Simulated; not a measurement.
**Tc of HfTe2 (P-3m1) from its phonons**

Wanted: λ, ω_log and Tc of HfTe2 (P-3m1). The cell shown first is a relaxed one, from steps not shown here.

Method: DFT PBEsol, scalar-relativistic, plane waves, PAW; PAW set soft_1.

**1. The cell after earlier relaxation steps**

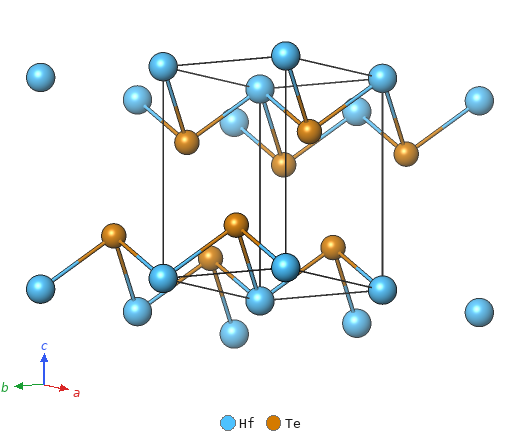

The starting structure, seen from a free direction (hafnium blue, tellurium orange). 2×2×1 cells are drawn. Bonds to atoms that aren't drawn are left out. Some periodic images of atoms are drawn too.

**2. Electron–phonon run: q 3×3×1, k 6×6×3, scattering 12×12×8**

The run that gives the couplings also evaluates McMillan's and Allen and Dynes's formulas and, where asked, the Eliashberg equations, over a range of μ*.

Input file input.yaml:

```yaml
crystal:
  lattice:
    - [3.8798795034, 0.0, 0.0]
    - [-1.9399397517, 3.3600742136, 0.0]
    - [0.0, 0.0, 6.5873189319]
  atoms:
    - { symbol: Hf, position: [0.0, 0.0, 0.0] }
    - { symbol: Te, position: [0.3333333333, 0.6666666667, 0.2700934752] }
    - { symbol: Te, position: [0.6666666667, 0.3333333333, 0.7299065248] }
kpoints:
  mp_grid: { grid: [6, 6, 3] }
hamiltonian:
  xc: pbesol
  pseudopotentials: { kind: paw, paw: { folder: soft_1 }, xc_functional: pbe }
scf:
  occupations: { method: methfessel_paxton, width: 0.2 }
output:
  eigenvalues: true
phonons:
  method: dfpt
  qmesh: [3, 3, 1]
  temperatures: { t_max: 1000, t_step: 50 }
  qpath:
    path:
      - [[0.0, 0.0, 0.0], [0.5, 0.0, 0.0], [0.33333333, 0.33333333, 0.0], [0.0, 0.0, 0.0], [0.0, 0.0, 0.5], [0.5, 0.0, 0.5], [0.33333333, 0.33333333, 0.5], [0.0, 0.0, 0.5]]
      - [[0.5, 0.0, 0.5], [0.5, 0.0, 0.0]]
      - [[0.33333333, 0.33333333, 0.5], [0.33333333, 0.33333333, 0.0]]
    npoints: 10
  electrical_resistivity:
    mesh: [12, 12, 8]
    temperatures: [20.0, 50.0, 77.0, 100.0, 150.0, 200.0, 300.0, 400.0, 600.0, 800.0]
  superconductivity: { mesh: [12, 12, 8] }
```

Run with:

```
$ dft run input.yaml --threads 4 --pin off --max-ram 12288MiB --backend cpu --events-out ev --progress --plain --runs-dir out
```

Numbers of over 12 decimals in the logs are rounded to 6 here.

What it wrote:

```text
Engine: dft, aarch64-unknown-linux-gnu
Pseudopotentials: kind: paw
Pseudopotential: Hf, paw, valence charge 26, recommended cutoff 420 eV (normal), soft_1/Hf.paw
Pseudopotential: Te, paw, valence charge 16, recommended cutoff 420 eV (normal), soft_1/Te.paw
Functional definition: PBEsol
  exchange = pbesol_x
  correlation = pbesol_c
Crystal: 3 atoms, lattice volume = 85.877 Å³
Basis set: ecut = 420 eV, 1691 PW (Γ), exchange–correlation on 54×54×90 points (8 copies of the dense FFT grid, shifted against one another)
Bands: 35, of which v1, the nominal top of the filled ones, is band 29 counted from 1 (28 counted from 0)
Symmetry: 12 space group operations
k-points: 17 of 108
Non-local potential: Hf, projectors of the file, l = 0: 3, l = 1: 2, l = 2: 2, l = 3: 3
Non-local potential: Te, projectors of the file, l = 0: 2, l = 1: 2, l = 2: 2, l = 3: 1
PAW form: soft (Blöchl's): semilocal exchange-correlation on the pseudo side does not see the compensation charge
PAW frozen core: Hf, regenerated for the run's functional, and the local potential with it (the file was generated under x = pbe(κ = 0.804, μ = 0.219515), c = pbe(β = 0.066725))
PAW frozen core: Te, regenerated for the run's functional, and the local potential with it (the file was generated under x = pbe(κ = 0.804, μ = 0.219515), c = pbe(β = 0.066725))
PAW one-centre angular grid: Hf, 590 points (default); XC on 64 Gauss nodes
PAW one-centre angular grid: Te, 590 points (default); XC on 64 Gauss nodes
Initial density: superposition of atomic densities (chi_scale 0.1, normalization cell, long waves kept (reshape's long-wave potential 0.08 eV rms))
Initial wavefunctions: pseudopotential atomic-orbital guess
Functional: x = pbesol(κ = 0.804, μ = 0.123457), c = pbesol(β = 0.046)
SCF iter   1: F=—  HF=-29409.501163 eV  |F-HF|=—  |Δ(HF+E_count)|=         —  Δρ=9.97e-2  dr2=3.91e1  ethr=3.10e-3  ⟨swp⟩=6.2  Hψ=2328  notcnv=0
preconditioner: auto → LDOS  [metal: Δε(μ)=0.078 eV  Ē_g=12.927 eV  σ=0.200 eV  W_gap=0.31  n_scr=22 (ndim 8)  ℏωp=21.9 eV  f_vac=0.014  D(μ)=2.64/eV (n_scr^D=22)  β→1.0]
SCF iter   2: F=—  HF=-29404.927061 eV  |F-HF|=—  |Δ(HF+E_count)|=    4.57e0  S|Δr|=    0.00e0  Δρ=4.32e-2  dr2=2.72e0  ethr=3.10e-3  ⟨swp⟩=4.5  Hψ=1506  notcnv=0  defer=12
SCF iter   3: F=—  HF=-29404.511036 eV  |F-HF|=—  |Δ(HF+E_count)|=   4.16e-1  S|Δr|=    0.00e0  Δρ=1.02e-2  dr2=4.00e-2  ethr=3.10e-3  ⟨swp⟩=3.1  Hψ=1353  notcnv=0  defer=16
SCF iter   4: F=—  HF=-29404.425498 eV  |F-HF|=—  |Δ(HF+E_count)|=   8.55e-2  S|Δr|=    0.00e0  Δρ=4.99e-3  dr2=1.99e-2  ethr=6.90e-5  ⟨swp⟩=3.0  Hψ=1261  notcnv=0  defer=16
SCF iter   5: F=—  HF=-29404.415515 eV  |F-HF|=—  |Δ(HF+E_count)|=   9.98e-3  S|Δr|=    0.00e0  Δρ=1.36e-3  dr2=1.83e-3  ethr=3.43e-5  ⟨swp⟩=2.0  Hψ=1075  notcnv=0  defer=16
SCF iter   6: F=—  HF=-29404.415511 eV  |F-HF|=—  |Δ(HF+E_count)|=   3.52e-6  S|Δr|=    0.00e0  Δρ=3.22e-4  dr2=7.81e-5  ethr=3.15e-6  ⟨swp⟩=2.0  Hψ=1049  notcnv=0  defer=16
SCF iter   7: F=—  HF=-29404.415515 eV  |F-HF|=—  |Δ(HF+E_count)|=   3.58e-6  S|Δr|=    0.00e0  Δρ=9.68e-5  dr2=4.53e-6  ethr=1.35e-7  ⟨swp⟩=3.0  Hψ=1083  notcnv=0  defer=16
SCF iter   8: F=—  HF=-29404.415520 eV  |F-HF|=—  |Δ(HF+E_count)|=   5.49e-6  S|Δr|=    0.00e0  Δρ=2.13e-5  dr2=3.28e-7  ethr=7.82e-9  ⟨swp⟩=3.0  Hψ=997  notcnv=0  defer=16
SCF iter   9: F=—  HF=-29404.415521 eV  |F-HF|=—  |Δ(HF+E_count)|=   8.11e-8  S|Δr|=    0.00e0  Δρ=2.79e-6  dr2=6.30e-9  ethr=5.65e-10  ⟨swp⟩=2.1  Hψ=727  notcnv=0  defer=16
SCF iter  10: F=—  HF=-29404.415521 eV  |F-HF|=—  |Δ(HF+E_count)|=   2.17e-9  S|Δr|=    0.00e0  Δρ=4.56e-7  dr2=1.48e-10  ethr=1.09e-11  ⟨swp⟩=2.1  Hψ=903  notcnv=0  defer=16
[...]
SCF 1 converged in 12 iterations: F = -29404.415521 eV  dr2 = 1.56e-13
[...]
Hall coefficient in a weak field at 400 K (a third of the trace): 8.592e-10 m³/C (how far it moves between the two finest meshes is not known); by each state's relaxation time: 6.737e-10 m³/C; by a constant relaxation time: 7.281e-10 m³/C
  mean free path at 600 K (of a tensor a third of its trace): 5.50 nm by what each carries, 3.87 by the Fermi surface alone
  Hall coefficient in a weak field at 600 K (a third of the trace): 1.102e-9 m³/C (how far it moves between the two finest meshes is not known); by each state's relaxation time: 9.007e-10 m³/C; by a constant relaxation time: 7.442e-10 m³/C
  mean free path at 800 K (of a tensor a third of its trace): 4.52 nm by what each carries, 3.13 by the Fermi surface alone
  Hall coefficient in a weak field at 800 K (a third of the trace): 1.305e-9 m³/C (how far it moves between the two finest meshes is not known); by each state's relaxation time: 1.093e-9 m³/C; by a constant relaxation time: 7.604e-10 m³/C
  the resistivity times a path that all electrons share, by the Fermi surface of the deck's mesh alone (a third of the trace): 4.699e-15 Ω·m²
  not converged in the mesh (λ; λ_tr; the resistivity at 20 K by 109.19 %; the resistivity at 50 K by 112.28 %; the resistivity at 77 K by 102.65 %; the resistivity at 100 K by 94.11 %; the resistivity at 150 K by 89.83 %; the resistivity at 200 K by 84.94 %; the resistivity at 300 K by 81.83 %; the resistivity at 400 K by 78.09 %; the resistivity at 600 K by 75.90 %; the resistivity at 800 K by 74.22 %): between nei [...]
  vibrations of 9 cells: unjudged by the run; compare a larger repeat
  the changes of the potential over all sites missed a rigid shift's by 0.00 % (the site terms' by 0.02 %)
  between the force constants' wavevectors the phonons are obtained by Fourier interpolation alone: along a vector of fewer than three repeats the shortest translation of the supercell is 6.587 Å, and under 7.500 Å the phonon self-energy is left out by default: enlarge phonons.supercell (under dfpt, phonons.qmesh)
--- Superconductivity: potentials and phonons of a 3×3×1 supercell ---
           mesh         λ    ħω_log (meV)  μ* declared at (meV)
        12×12×8    0.3128          11.941               13.364
          6×6×4    0.2540          12.271               13.509
  λ by the species' shares of the modes' patterns: Hf 0.0890, Te 0.2237
  with the Fermi level up to 23.9 meV (the hardest mode) off, states and modes as they are: density of states 0.4730 to 1.7049 /eV of one spin and cell, λ 0.2932 to 0.5105
  transition temperature on the deck's mesh (K), isotropic and anisotropic, restricted to the Fermi surface (FSR) and over the full bandwidth (FBW), and the last with the density of states resolved in a narrower window:
        μ*   McMillan   Allen–Dynes      iso. FSR      iso. FBW    aniso. FSR    aniso. FBW  narrow window
      0.08      0.215         0.218         0.199         0.217         0.319         0.334          0.332
      0.10      0.099         0.100    none_found    none_found         0.169         0.174          0.174
      0.12      0.037         0.037    none_found    none_found    none_found    none_found     none_found
      0.13      0.020         0.020    none_found    none_found    none_found    none_found     none_found
      0.14      0.010         0.010    none_found    none_found    none_found    none_found     none_found
      0.16      0.002         0.002    none_found    none_found    none_found    none_found     none_found
      0.20      0.000         0.000    none_found    none_found    none_found    none_found     none_found
  none_found: no transition down to 0.1 K
  isotope coefficients −∂ln Tc/∂ln M under μ* = 0.13, the force constants as they are, of the isotropic transitions restricted to the Fermi surface and over the full bandwidth: Hf - and -, Te - and -
  gaps at the Fermi level over the full bandwidth under μ* = 0.1, 0.044 K: 0.011 to 0.043 meV
  not converged in the mesh (λ): between neighbouring meshes, the two finest first, λ moves by 18.79 % and the anisotropic transition temperature over the full bandwidth at μ* = 0.13 by nothing (neither mesh has one); converged means that the two finest part by at most 2.00 % and 5.00 %
  vibrations of 9 cells: unjudged by the run; compare a larger repeat
  the changes of the potential over all sites missed a rigid shift's by 0.00 % (the site terms' by 0.02 %)
  between the force constants' wavevectors the phonons are obtained by Fourier interpolation alone: along a vector of fewer than three repeats the shortest translation of the supercell is 6.587 Å, and under 7.500 Å the phonon self-energy is left out by default: enlarge phonons.supercell (under dfpt, phonons.qmesh)
[key lines of the parts left out:]
SCF converged after 12 iterations
Free energy (F): -29404.415521 eV
Fermi energy:    11.450986 eV
```

It took 89 s on 4 threads of Arm Neoverse V2, shared host; peak memory 0.94 GiB; 5.6 min of CPU time.

The column dr2 measures how far the density is from self-consistency, as an energy; F and HF (Harris–Foulkes) agree once it is small.

This step gave:

| Item | Value |
| --- | --- |
| volume per atom | 28.63 Å³/atom |
| metallic on mesh | yes |
| gap on the k-mesh | 0 eV |
| zero point energy | 0.06058 eV/cell |
| share of imaginary modes in the plain interpolation between solved wavevectors | 0 |
| highest frequency, solved or plainly interpolated | 192.8 cm⁻¹ |
| Debye temperature (second moment) | 214 K |
| resistivity at 300 K | 67.62 μΩ cm, mean of the axes |
| coupling constant λ | 0.3128 |
| density of states at the Fermi level | 0.5346 states/eV a spin and cell |
| log mean phonon energy ħω_log | 11.94 meV |
| transport coupling constant λ_tr | 0.4321, 0.4321, 0.3073 (xx, yy, zz) |
| Drude plasma energy | 2.788, 2.788, 1.9 eV (xx, yy, zz) |
| resistivity times mean free path | 37.26, 37.26, 66.44 × 10⁻¹⁶ Ω m² (xx, yy, zz) |
| second-moment phonon energy ħω₂ | 13.36 meV |

An empty cell: under 1 mK by a formula, or no transition down to the floor of the Eliashberg search. Transition temperatures:

```
  μ*  McMillan Tc (K)  Allen–Dynes Tc (K)  isotropic Fermi-surface Tc (K)  isotropic full bandwidth Tc (K)  anisotropic Fermi-surface Tc (K)  anisotropic full bandwidth Tc (K)  anisotropic narrow window Tc (K)
0.08            0.215               0.218                           0.199                            0.217                             0.319                              0.334                             0.332
 0.1           0.0992                 0.1                               -                                -                             0.169                              0.174                             0.174
0.12           0.0367               0.037                               -                                -                                 -                                  -                                 -
0.13           0.0199              0.0201                               -                                -                                 -                                  -                                 -
0.14          0.00979             0.00987                               -                                -                                 -                                  -                                 -
0.16          0.00156             0.00157                               -                                -                                 -                                  -                                 -
 0.2                -                   -                               -                                -                                 -                                  -                                 -
```

The Eliashberg function α²F has structure finer than the step of the table below, so its rows give means over 2 meV, whole bins alone (the curve runs from 0.093 to 23.8 meV). Peaks (meV: height): α²F 12.6: 0.400, 13.9: 1.13, 21.0: 0.233; α²F tr 12.6: 0.463, 13.9: 1.36, 19.3: 0.236, 21.0: 0.366.

Table of Eliashberg function α²F by phonon energy; means over each step:

```
phonon energy (meV)      α²F   α²F tr
                  2  0.00226  0.00191
                  4  0.00980   0.0118
                  6   0.0215   0.0277
                  8   0.0623   0.0761
                 10   0.0494   0.0694
                 12    0.200    0.241
                 14    0.381    0.459
                 16   0.0914    0.107
                 18   0.0643   0.0922
                 20   0.0855    0.117
                 22   0.0312   0.0597
```

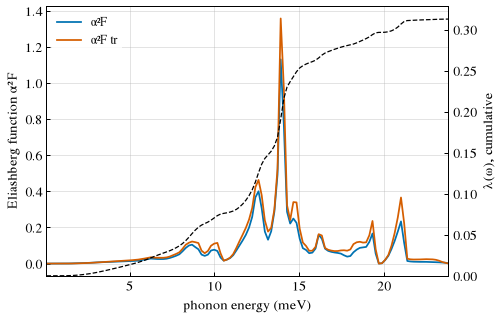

Eliashberg function α²F, plotted against phonon energy. The dashed line is the running λ.

The Eliashberg function α²F has structure finer than the step of the table below, so its rows give means over 1 meV, whole bins alone (the curve runs from 0.093 to 23.8 meV). Peaks (meV: height): α²F 12.6: 0.400, 13.9: 1.13, 21.0: 0.233; Hf 8.7: 0.0678, 12.6: 0.0988, 13.9: 0.140, 19.3: 0.0515, 21.0: 0.123; Te 12.6: 0.301, 13.9: 0.991.

Eliashberg function α²F against phonon energy; means over each step:

```
phonon energy (meV)      α²F       Hf       Te
                  1   1.7e-4   6.2e-5   8.6e-5
                  2  0.00198   8.4e-4  0.00113
                  3  0.00594  0.00260  0.00334
                  4  0.00978  0.00446  0.00532
                  5   0.0136  0.00660  0.00701
                  6   0.0230   0.0125   0.0105
                  7   0.0273   0.0156   0.0116
                  8   0.0618   0.0378   0.0241
                  9   0.0770   0.0497   0.0272
                 10   0.0574   0.0246   0.0327
                 11   0.0459  0.00352   0.0424
                 12    0.212   0.0381    0.174
                 13    0.244   0.0526    0.191
                 14    0.563   0.0811    0.482
                 15    0.158   0.0341    0.124
                 16   0.0985  0.00829   0.0902
                 17   0.0656   0.0117   0.0539
                 18   0.0543   0.0159   0.0384
                 19    0.106   0.0336   0.0721
                 20   0.0315   0.0144   0.0171
                 21    0.127   0.0661   0.0607
                 22   0.0101  0.00487  0.00526
                 23  0.00766  0.00366  0.00398
```

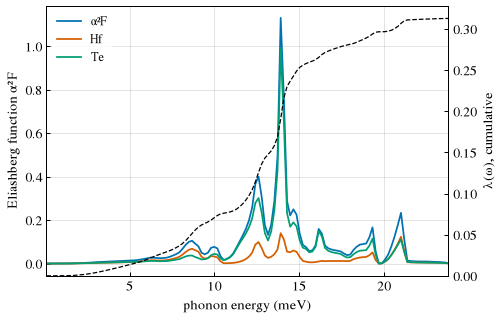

Eliashberg function α²F against phonon energy. The dashed line is the running λ.

Anisotropic full-bandwidth solution, weighted at the Fermi level. Gaps:

```
mu*   T (K)  mean gap (meV)  5 % (meV)  95 % (meV)  mean Z
0.1  0.0436          0.0233      0.017      0.0359    1.32
0.1  0.0872          0.0219     0.0159      0.0336    1.32
0.1   0.131          0.0173     0.0125      0.0265    1.32
0.1   0.157          0.0116    0.00834      0.0177    1.32
```

The share of the Fermi-level states by lambda of a state:

```
lambda of a state  share of the Fermi-level states
            0.239                            0.271
            0.256                            0.298
            0.273                           0.0583
            0.290                           0.0044
            0.307                           0.0135
            0.324                           0.0065
            0.341                            0.128
            0.358                           0.0171
            0.375                                0
            0.392                           0.0015
            0.409                                0
            0.426                           0.0124
            0.444                           0.0137
            0.461                           0.0659
            0.478                           0.0274
            0.495                           0.0341
            0.512                           0.0372
            0.529                           0.0022
            0.546                           0.0038
            0.563                                0
            0.580                           0.0028
            0.597                                0
            0.614                           0.0017
            0.631                           5.0e-4
```

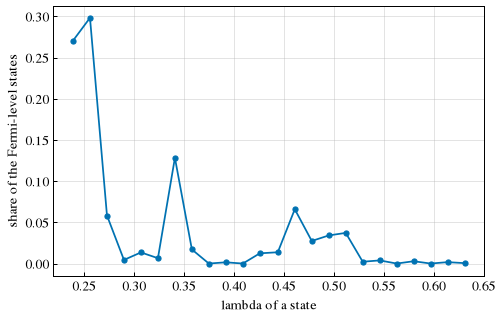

Share of the Fermi-level states, plotted against lambda of a state.

**3. Summary of results**

* meshes: q 3×3×1, k 6×6×3, scattering 12×12×8
* coupling constant λ: 0.313
* log mean phonon energy ħω_log: 11.9 meV
* Allen–Dynes Tc at μ* = 0.1: 0.1 K
* Allen–Dynes Tc at μ* = 0.13: 0.0201 K
* anisotropic Eliashberg Tc at μ* = 0.1: 0.174 K

What this shows: In the last run (PBEsol, q 3×3×1, k 6×6×3, scattering 12×12×8), with λ = 0.31 and ħω_log = 11.9 meV, Tc at μ* = 0.13 is 0.020 K by McMillan's formula and 0.020 K by Allen and Dynes's. Raising μ* from 0.10 to 0.16 lowers the Allen–Dynes value from 0.1 to 0.0016 K. By the run's own test λ is not converged in the fine mesh: it moves by 19 % between the two finest. The run's transport test calls it not converged in the mesh; ρ(300 K) moves by 82 % in the component that moves most. These meshes are coarse. The q mesh has one point along an axis, so branches along it are rough. The crystal may be a metal at this level alone. No spin–orbit coupling, which matters for Hf. μ* is a typed number, phonons are harmonic, and spin fluctuations are left out; at μ* = 0.13 McMillan's formula turns 1 % in λ into about 14 % in Tc.

[Logs are printed without paths, hosts, clocks, repeated set-up lines and the standing remarks that a program may print on its own settings, such as how far it seeks lower states.]

[Hosts, paths, dates, database ids (printed as entryN), source tags and the programs' standing remarks are cut or masked in the printed files.]
